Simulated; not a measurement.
# Structure of PtSb₂

Geversite (PtSb₂) in the cubic space group Pa3̄, a = 6.554 Å. The picture shows the structure after relaxing cell and atoms with PBE.

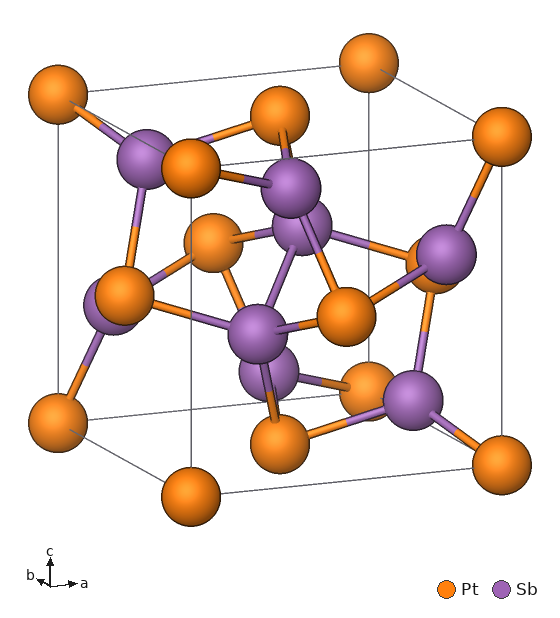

The picture shows more atoms than one cell owns: a corner is shared by eight cells, an edge by four and a face by two. That gives:

| element | place | drawn | share of each | atoms |
| --- | --- | --- | --- | --- |
| Pt | at a corner | 8 | 1/8 | 1 |
| Pt | on a face | 6 | 1/2 | 3 |
| Sb | inside | 8 | 1 | 8 |

So the cell holds 4 Pt and 8 Sb, which is four formula units of PtSb₂.

Its volume is 281.47 Å³ and the atoms in it weigh 1754.42 u, so the density is 1754.42 × 1.6605 / 281.47 = 10.35 g/cm³.

Cost of the run (cell relaxation, PBE, Sb2Pt, 12 atoms, k-mesh 6×6×6, cutoff 420 eV): 85 s of wall time on 4 threads of Arm Neoverse V1, shared host.
